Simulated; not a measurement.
Single-point calculation, with input and output: CBrClSi

The run: single-point calculation of CBrClSi. Method and program: RHF-CCSD(T), frozen core/def2-TZVPP.

The geometry comes from this level: PBE0-D4/def2-TZVP.

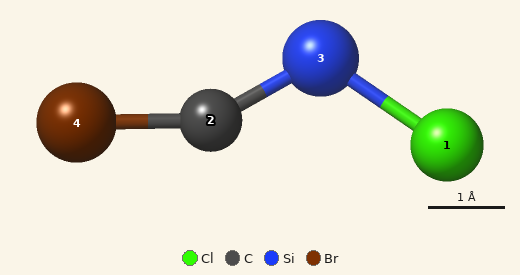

Figure 1. The structure as given in the input (ball-and-stick view, seen at a tilt; atoms are numbered from 1 in the order of the input).

**The input**
```yaml
crystal:
  periodic: [false, false, false]
  atoms:
    - {symbol: Cl, position_ang: [-1.866372, 0.401613, -1.567750]}
    - {symbol: C, position_ang: [0.463913, -0.357739, 0.407809]}
    - {symbol: Si, position_ang: [-0.317046, 0.958138, -0.332843]}
    - {symbol: Br, position_ang: [1.719503, -1.002011, 1.492783]}
basis:
  gaussian: {orbitals: def2-TZVPP}
correlation: {method: ccsd_t}
```

Machine: 2 threads of Arm Neoverse V2, 23 GiB of memory available, shared host.

Launch command:
```bash
dft run in.yaml --threads 2 --pin off --events-out ev --progress --plain --max-ram 4352MiB
```

**The program's output**
```
Functional definition: HF
  name "HF"
  cite "Fock, Z. Phys. 61, 126 (1930) doi:10.1007/BF01340294"
  parent pbe
  exchange = exact_x
  correlation = 0
1028 factors; integrals over basis functions are off by at most 5.4e-4 eV
mean field evaluation 1: about -91391.4877 eV, gradient 1.8e1 eV
mean field evaluation 2: about -91391.7407 eV, gradient 1.8e1 eV
mean field evaluation 4: about -91393.0245 eV, gradient 4.2e0 eV
mean field evaluation 8: about -91393.1981 eV, gradient 1.0e0 eV
mean field evaluation 16: about -91393.2295 eV, gradient 2.1e-6 eV
mean field evaluation 32: about -91392.1053 eV, gradient 8.2e0 eV
mean field evaluation 64: about -91387.5993 eV, gradient 2.7e1 eV
mean field evaluation 96: about -91391.2445 eV, gradient 1.4e-3 eV
mean field -91393.22951985 eV, -3358.6392362987 hartree, gradient 3.3e-6 eV, S^2 0.000000; 4 other end points of the search recorded, 0 dependent functions left out; unrestricted orbitals would lower it
determinant -91393.22951985 eV, -3358.6392362987 hartree, with singles and doubles -91413.61600374 eV, -3359.3884257629 hartree
determinant -91391.24446461 eV, -3358.5662868640 hartree, with singles and doubles -91411.21274949 eV, -3359.3001077983 hartree
20 core orbitals not correlated: weight in the atoms' cores, before any rotation towards them, 1.000 or more for the frozen orbitals, at most 0.000 for the correlated occupied ones
reference -91393.22951985 eV, -3358.6392362987 hartree; 16, 16 occupied and 127, 127 virtual orbitals, 1028 factors
second order -19.31036989 eV of doubles, -0.00000000 eV of singles
cycle   1  -20.26289950 eV  change   -7.8e-1 eV  update   2.9e-2
cycle   2  -20.30734704 eV  change   -4.4e-2 eV  update   1.0e-2
cycle   3  -20.30458643 eV  change    2.8e-3 eV  update   6.3e-3
cycle   4  -20.31255376 eV  change   -8.0e-3 eV  update   4.2e-3
cycle   5  -20.31732779 eV  change   -4.8e-3 eV  update   2.3e-3
cycle   6  -20.32014860 eV  change   -2.8e-3 eV  update   9.3e-4
cycle   7  -20.32097134 eV  change   -8.2e-4 eV  update   3.0e-4
cycle   8  -20.32116275 eV  change   -1.9e-4 eV  update   1.3e-4
cycle   9  -20.32117251 eV  change   -9.8e-6 eV  update   5.4e-5
cycle  10  -20.32114786 eV  change    2.5e-5 eV  update   2.4e-5
```

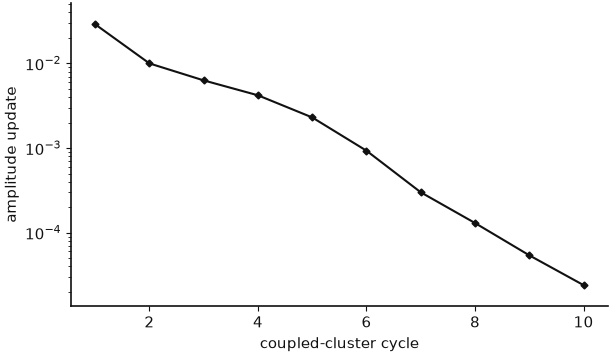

Figure 2. Convergence of the coupled-cluster equations: amplitude update against the coupled-cluster cycle. The residual falls at every step.

```
perturbative correction -1.13184151 eV, -0.0415944084 hartree
Total energy: -91414.68250923 eV, -3359.4276191170 hartree
```

**Results in brief**

- outcome: converged
- total energy: −91414.6825 eV
- mean-field energy: −91393.2295 eV
- CCSD correlation: −20.3211 eV
- (T) correction: −1.1318 eV
- T1 diagnostic: 0.037
- SCF solution under orbital rotations: stable within restricted orbitals
- wall time: 61 s (CPU time 2 min)
- peak memory: 1.2 GiB
